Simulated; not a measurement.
## Molecular dynamics of CH$_{6}$FNOSi (part 1 of 2)

- system: CH$_{6}$FNOSi, SMILES NC(O)[SiH2]F
- method: RKS revPBE-d4/def2-SVP

The geometry comes from this level: PBE0-D4/def2-TZVP.

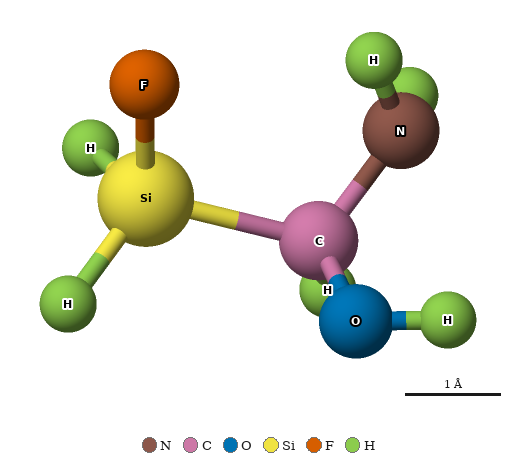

Fig. 1: The starting structure (ball-and-stick view, seen at a tilt).

## Input file
```yaml
crystal:
  periodic: [false, false, false]
  atoms:
    - {symbol: N, position_ang: [-0.240407, 1.442925, -0.209178]}
    - {symbol: C, position_ang: [-0.279121, 0.036846, -0.552188]}
    - {symbol: O, position_ang: [0.619159, -0.231255, -1.608487]}
    - {symbol: Si, position_ang: [0.200955, -1.096893, 0.888227]}
    - {symbol: F, position_ang: [1.424345, -0.383878, 1.646941]}
    - {symbol: H, position_ang: [0.504117, 1.672759, 0.437407]}
    - {symbol: H, position_ang: [-1.119213, 1.780002, 0.156856]}
    - {symbol: H, position_ang: [-1.314728, -0.182576, -0.858388]}
    - {symbol: H, position_ang: [0.561200, 0.523214, -2.207369]}
    - {symbol: H, position_ang: [0.638883, -2.450691, 0.475934]}
    - {symbol: H, position_ang: [-0.929790, -1.167453, 1.850844]}
basis:
  gaussian: {orbitals: def2-SVP}
hamiltonian: {xc: {name: revPBE}, dispersion: d4}
md: {timestep: 1 fs, n_steps: 20, ensemble: nvt_langevin, temperature: 1500, initial_velocities: maxwell_boltzmann, friction: 0.01, seed: 743}
```

Machine: 4 threads of Intel Xeon @ 2.80GHz, 23 GiB of memory available, shared host.

Launched with:
```bash
dft run in.yaml --threads 4 --pin off --events-out ev --progress --plain --max-ram 10444MiB
```

## The program's output
```
Functional definition: revPBE
  name "revPBE"
  cite "Zhang & Yang, Phys. Rev. Lett. 80, 890 (1998) doi:10.1103/PhysRevLett.80.890"
  cite "Perdew, Burke & Ernzerhof, Phys. Rev. Lett. 77, 3865 (1996) doi:10.1103/PhysRevLett.77.3865"
  parameter kappa = 1.245
  parameter beta = 0.06672455060314922
  exchange = pbe_x(kappa = kappa, mu = beta*pi^2/3)
  correlation = pbe_c(beta = beta)
1165 factors; their error is unknown
mean field evaluation 1: about -15246.0664 eV, gradient 6.8e1 eV
mean field evaluation 2: about -15219.0890 eV, gradient 1.3e2 eV
mean field evaluation 4: about -15255.0156 eV, gradient 6.2e0 eV
mean field evaluation 8: about -15255.0963 eV, gradient 2.6e-1 eV
mean field evaluation 16: about -15255.0185 eV, gradient 3.7e-4 eV
mean field -15255.01853256 eV, -560.6115908488 hartree, gradient 2.1e-5 eV, S^2 0.000000; 0 other end points of the search recorded, 0 dependent functions left out
the calculation of the forces begins
reference -15255.01857699 eV, -560.6115924812 hartree; 25, 25 occupied and 79, 79 virtual orbitals, 1165 factors
md step     0: t =     0.00 fs  T =  1363.6 K  F+E_penalty+E_count = -15255.69720886 eV  E_kin = 1.938900 eV  (28 SCF iters)
these checks for a lower state are left out or cut short: starts, cluster_reference, orbital_swaps, neighbouring_geometries, increment
1165 factors; their error is unknown
mean field -15254.77006546 eV, -560.6024598513 hartree, gradient 1.5e-5 eV, S^2 0.000000; 0 other end points of the search recorded, 0 dependent functions left out
[... from here on the field's lines of each further geometry are left out, up to the last ...]
md step     1: t =     1.00 fs  T =  1154.2 K  F+E_penalty+E_count = -15255.45401003 eV  E_kin = 1.641051 eV  (30 SCF iters, 5 dispersion substeps)
md step     2: t =     2.00 fs  T =   910.1 K  F+E_penalty+E_count = -15255.15415156 eV  E_kin = 1.294034 eV  (31 SCF iters, 5 dispersion substeps)
md step     3: t =     3.00 fs  T =   883.2 K  F+E_penalty+E_count = -15255.16325405 eV  E_kin = 1.255803 eV  (31 SCF iters, 5 dispersion substeps)
md step     4: t =     4.00 fs  T =   921.5 K  F+E_penalty+E_count = -15255.19997162 eV  E_kin = 1.310260 eV  (31 SCF iters, 5 dispersion substeps)
md step     5: t =     5.00 fs  T =   897.5 K  F+E_penalty+E_count = -15255.04671165 eV  E_kin = 1.276097 eV  (30 SCF iters, 5 dispersion substeps)
md step     6: t =     6.00 fs  T =   754.9 K  F+E_penalty+E_count = -15254.82506728 eV  E_kin = 1.073421 eV  (29 SCF iters, 5 dispersion substeps)
md step     7: t =     7.00 fs  T =   611.3 K  F+E_penalty+E_count = -15254.71466249 eV  E_kin = 0.869161 eV  (30 SCF iters, 5 dispersion substeps)
md step     8: t =     8.00 fs  T =   729.7 K  F+E_penalty+E_count = -15254.81274315 eV  E_kin = 1.037463 eV  (31 SCF iters, 5 dispersion substeps)
md step     9: t =     9.00 fs  T =   940.8 K  F+E_penalty+E_count = -15255.04256872 eV  E_kin = 1.337710 eV  (30 SCF iters, 5 dispersion substeps)
md step    10: t =    10.00 fs  T =  1069.4 K  F+E_penalty+E_count = -15255.13558106 eV  E_kin = 1.520543 eV  (29 SCF iters, 5 dispersion substeps)
md step    11: t =    11.00 fs  T =  1065.5 K  F+E_penalty+E_count = -15255.06506350 eV  E_kin = 1.514964 eV  (30 SCF iters, 5 dispersion substeps)
md step    12: t =    12.00 fs  T =  1060.9 K  F+E_penalty+E_count = -15255.06103582 eV  E_kin = 1.508389 eV  (30 SCF iters, 5 dispersion substeps)
md step    13: t =    13.00 fs  T =  1146.2 K  F+E_penalty+E_count = -15255.09879221 eV  E_kin = 1.629743 eV  (30 SCF iters, 5 dispersion substeps)
md step    14: t =    14.00 fs  T =  1190.2 K  F+E_penalty+E_count = -15255.02832560 eV  E_kin = 1.692328 eV  (31 SCF iters, 5 dispersion substeps)
md step    15: t =    15.00 fs  T =  1103.0 K  F+E_penalty+E_count = -15254.91637436 eV  E_kin = 1.568324 eV  (30 SCF iters, 5 dispersion substeps)
md step    16: t =    16.00 fs  T =  1087.7 K  F+E_penalty+E_count = -15254.86319760 eV  E_kin = 1.546505 eV  (31 SCF iters, 5 dispersion substeps)
md step    17: t =    17.00 fs  T =  1022.6 K  F+E_penalty+E_count = -15254.80295854 eV  E_kin = 1.454001 eV  (31 SCF iters, 5 dispersion substeps)
md step    18: t =    18.00 fs  T =   936.4 K  F+E_penalty+E_count = -15254.76713583 eV  E_kin = 1.331483 eV  (30 SCF iters, 5 dispersion substeps)
md step    19: t =    19.00 fs  T =   999.0 K  F+E_penalty+E_count = -15254.78285832 eV  E_kin = 1.420410 eV  (31 SCF iters, 5 dispersion substeps)
the calculation of the forces begins
reference -15254.04357618 eV, -560.5757618623 hartree; 25, 25 occupied and 79, 79 virtual orbitals, 1165 factors
1165 factors; their error is unknown
mean field evaluation 192: about -15254.0434 eV, gradient 2.8e-1 eV
mean field -15254.04353203 eV, -560.5757602399 hartree, gradient 3.2e-5 eV, S^2 0.000000; 1 other end points of the search recorded, 0 dependent functions left out
the calculation of the forces begins
reference -15254.04357617 eV, -560.5757618623 hartree; 25, 25 occupied and 79, 79 virtual orbitals, 1165 factors
md step    20: t =    20.00 fs  T =   954.9 K  F+E_penalty+E_count = -15254.75979445 eV  E_kin = 1.357729 eV  (30 SCF iters, 5 dispersion substeps)
```

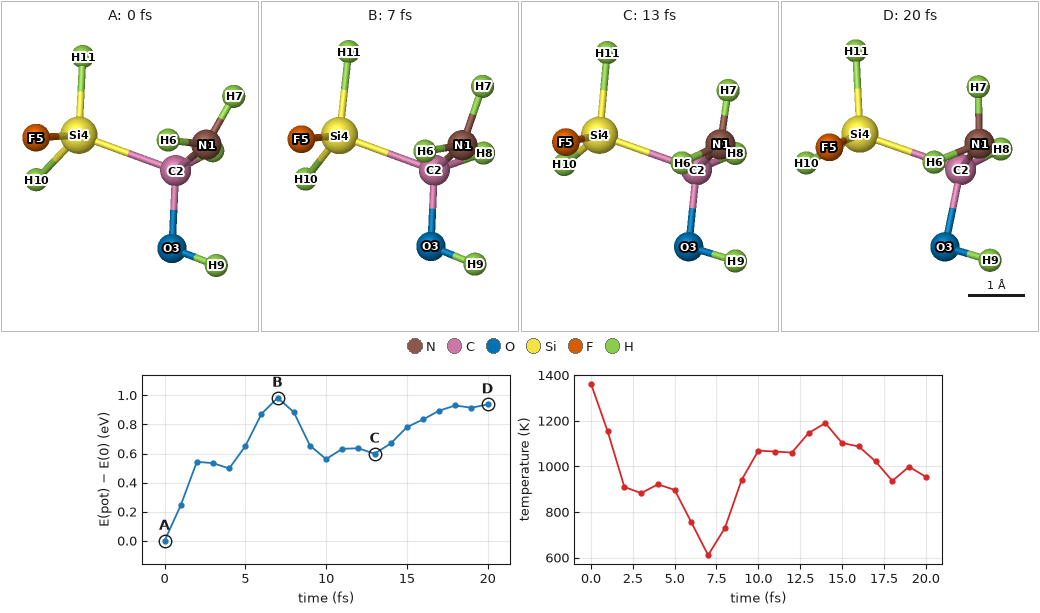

Fig. 2: Frames of the molecular dynamics (ball-and-stick, seen at a tilt) above the curves, on which the letters mark them. The trajectory kept here has 21 frames over 20 fs. The temperature starts at 1364 K, ranges from 611 to 1364 K and averages 1058 K over the second half. The potential energy ends 0.937 eV above its first value. After an unweighted best fit of the last frame on the first, the root-mean-square displacement is 0.32 Å, and H7 has moved furthest (0.51 Å).

```
Total energy: -15254.75983860 eV, -560.6020840210 hartree
Atom 0 at    -0.265689     1.351209    -0.115005 Å, force    -1.132014    -0.833985    -0.526764 eV/Å
Atom 1 at    -0.384471    -0.079666    -0.592321 Å, force     0.268633    -0.492015     1.057369 eV/Å
Atom 2 at     0.808049    -0.171277    -1.417030 Å, force    -1.641887     0.024554    -0.955398 eV/Å
Atom 3 at     0.234185    -1.093962     0.952791 Å, force    -0.320271    -1.287768     0.418163 eV/Å
Atom 4 at     1.434158    -0.051844     1.472589 Å, force     0.187871    -0.780454     0.070139 eV/Å
Atom 5 at     0.698630     1.362905     0.254585 Å, force    -0.221477     0.284342     0.058155 eV/Å
Atom 6 at    -0.885812     1.526054     0.691030 Å, force    -0.110129     0.153654    -0.102698 eV/Å
Atom 7 at    -1.504150    -0.494432    -0.977404 Å, force     2.483092     1.492912     0.286104 eV/Å
Atom 8 at     0.687903     0.640488    -1.977730 Å, force     0.408919    -0.422510     0.058766 eV/Å
Atom 9 at     0.624323    -2.690852     0.862470 Å, force     0.079542     1.665255    -0.156468 eV/Å
Atom 10 at    -0.775845    -1.113912     2.090456 Å, force    -0.002278     0.196014    -0.207367 eV/Å
Dipole moment:    -0.326756     0.064771    -0.045379 e Å
```

## Trajectory as extended XYZ (Å, eV, eV/Å), 21 frames, from step=0 to step=20
```
11
Properties=species:S:1:pos:R:3:forces:R:3 step=0 time_fs=0.0 energy=-15255.69721 temperature=1363.6
N    -0.2404    1.4429   -0.2092    0.0214   0.0919  -0.4832
C    -0.2791    0.0368   -0.5522    0.1513   0.1034  -0.1398
O     0.6192   -0.2313   -1.6085    0.5481  -0.8171   0.0864
Si    0.2010   -1.0969    0.8882   -0.9125  -0.6345  -0.5748
F     1.4243   -0.3839    1.6469    1.2392   0.7631   0.7456
H     0.5041    1.6728    0.4374    0.4761   0.1451   0.4281
H    -1.1192    1.7800    0.1569   -0.5435   0.2512   0.2828
H    -1.3147   -0.1826   -0.8584   -0.6592  -0.1087  -0.0857
H     0.5612    0.5232   -2.2074   -0.1114   0.5754  -0.3773
H     0.6389   -2.4507    0.4759    0.0839  -0.3451  -0.0977
H    -0.9298   -1.1675    1.8508   -0.2933  -0.0247   0.2157
11
Properties=species:S:1:pos:R:3:forces:R:3 step=1 time_fs=1.0 energy=-15255.45401 temperature=1154.2
N    -0.2470    1.4219   -0.2059    1.9867  -0.2232  -1.2416
C    -0.2806    0.0320   -0.5490    1.8842   0.3590   0.3392
O     0.6220   -0.2305   -1.5971    0.7445   0.4032  -1.2533
Si    0.2029   -1.0981    0.8878   -0.8241  -1.0393  -0.7730
F     1.4190   -0.3670    1.6390    1.3733   0.6605   0.6891
H     0.5034    1.6616    0.4175    0.8793   0.1972   0.5527
H    -1.0622    1.7752    0.1678   -2.7850   1.0279   1.1028
H    -1.2542   -0.1640   -0.8652   -2.8117  -0.6398  -0.6634
H     0.5554    0.5480   -2.2298   -0.0209  -0.7944   0.7713
H     0.6080   -2.4883    0.4320   -0.0283   0.2200   0.2120
H    -0.9060   -1.0997    1.8693   -0.3980  -0.1713   0.2642
11
Properties=species:S:1:pos:R:3:forces:R:3 step=2 time_fs=2.0 energy=-15255.15415 temperature=910.1
N    -0.2531    1.4014   -0.2040    2.7627   0.0763  -1.4215
C    -0.2807    0.0274   -0.5457    2.7648   0.3180   0.5940
O     0.6254   -0.2302   -1.5860    0.9460   1.0388  -2.0679
Si    0.2039   -1.0993    0.8878   -0.7352  -1.3529  -0.8830
F     1.4156   -0.3503    1.6318    1.4421   0.5434   0.5965
H     0.5073    1.6557    0.3979    1.0818   0.1726   0.5285
H    -1.0308    1.7743    0.1931   -3.6386   1.3202   1.4682
H    -1.2223   -0.1504   -0.8809   -4.0675  -0.9682  -1.0328
H     0.5530    0.5634   -2.2464    0.0322  -1.5395   1.4453
H     0.5796   -2.5258    0.3957   -0.0964   0.6870   0.4789
H    -0.8807   -1.0381    1.8888   -0.4920  -0.2958   0.2938
11
Properties=species:S:1:pos:R:3:forces:R:3 step=3 time_fs=3.0 energy=-15255.16325 temperature=883.2
N    -0.2574    1.3818   -0.2041    1.5708   1.7060  -0.2862
C    -0.2771    0.0233   -0.5415    1.4864  -0.2552   0.0551
O     0.6279   -0.2287   -1.5766    1.1795   1.1934  -2.4372
Si    0.2063   -1.1009    0.8873   -0.7435  -1.5641  -0.8929
F     1.4133   -0.3337    1.6247    1.4961   0.4336   0.5166
H     0.5199    1.6566    0.3803    0.8973   0.0269   0.2786
H    -1.0334    1.7830    0.2405   -2.1527   0.4849   0.7131
H    -1.2318   -0.1437   -0.9094   -3.1306  -0.8708  -0.6175
H     0.5533    0.5667   -2.2535    0.0376  -1.7669   1.7053
H     0.5523   -2.5583    0.3663   -0.1059   1.0064   0.6783
H    -0.8592   -0.9882    1.9046   -0.5350  -0.3943   0.2868
11
Properties=species:S:1:pos:R:3:forces:R:3 step=4 time_fs=4.0 energy=-15255.19997 temperature=921.5
N    -0.2591    1.3625   -0.2045    0.1428   3.8634   1.4627
C    -0.2720    0.0197   -0.5377   -0.7270  -1.1093  -0.9392
O     0.6307   -0.2253   -1.5697    1.3702   0.9642  -2.3881
Si    0.2095   -1.1029    0.8862   -0.9273  -1.6288  -0.7326
F     1.4109   -0.3167    1.6174    1.5356   0.3348   0.4575
H     0.5447    1.6578    0.3679    0.2738  -0.2418  -0.1669
H    -1.0561    1.7984    0.2983   -0.0471  -0.7131  -0.5008
H    -1.2727   -0.1459   -0.9474   -1.1283  -0.5745   0.2614
H     0.5545    0.5586   -2.2477    0.0171  -1.5665   1.5799
H     0.5291   -2.5799    0.3469   -0.0758   1.1627   0.8037
H    -0.8502   -0.9446    1.9186   -0.4341  -0.4911   0.1624
11
Properties=species:S:1:pos:R:3:forces:R:3 step=5 time_fs=5.0 energy=-15255.04671 temperature=897.5
N    -0.2598    1.3456   -0.2042   -0.5200   5.4263   2.7305
C    -0.2675    0.0143   -0.5351   -2.3723  -1.7460  -1.7005
O     0.6343   -0.2194   -1.5637    1.5115   0.2675  -1.8730
Si    0.2120   -1.1056    0.8843   -1.1303  -1.5230  -0.4562
F     1.4091   -0.2994    1.6095    1.5146   0.2103   0.3802
H     0.5760    1.6544    0.3542   -0.4033  -0.4822  -0.5338
H    -1.0786    1.8065    0.3553    1.3025  -1.4951  -1.3581
H    -1.3245   -0.1499   -0.9827    0.4375  -0.3678   0.9572
H     0.5568    0.5416   -2.2252   -0.0377  -0.8730   0.9814
H     0.5073   -2.5879    0.3353   -0.0197   1.1769   0.8698
H    -0.8481   -0.9032    1.9297   -0.2829  -0.5939   0.0025
11
Properties=species:S:1:pos:R:3:forces:R:3 step=6 time_fs=6.0 energy=-15254.82507 temperature=754.9
N    -0.2606    1.3336   -0.2019   -0.6595   6.0927   3.3552
C    -0.2641    0.0062   -0.5336   -3.2158  -1.9386  -2.0523
O     0.6399   -0.2128   -1.5571    1.6131  -0.8005  -1.0009
Si    0.2139   -1.1085    0.8828   -1.2731  -1.2975  -0.1439
F     1.4090   -0.2814    1.6005    1.4391   0.0601   0.2901
H     0.6066    1.6495    0.3381   -0.9408  -0.6439  -0.7439
H    -1.0909    1.7986    0.4051    1.9360  -1.8088  -1.7988
H    -1.3713   -0.1561   -1.0069    1.3230  -0.2745   1.3128
H     0.5597    0.5219   -2.1952   -0.1296   0.2034   0.0232
H     0.4845   -2.5859    0.3337    0.0592   1.0892   0.8822
H    -0.8482   -0.8686    1.9368   -0.1515  -0.6816  -0.1238
```

Cost: the run behind this (11 atoms in its input) needed 18 s (wall time) on 4 threads of Intel Xeon at 2.8 GHz. The machine was shared, so the time is rough. The program was a development build.
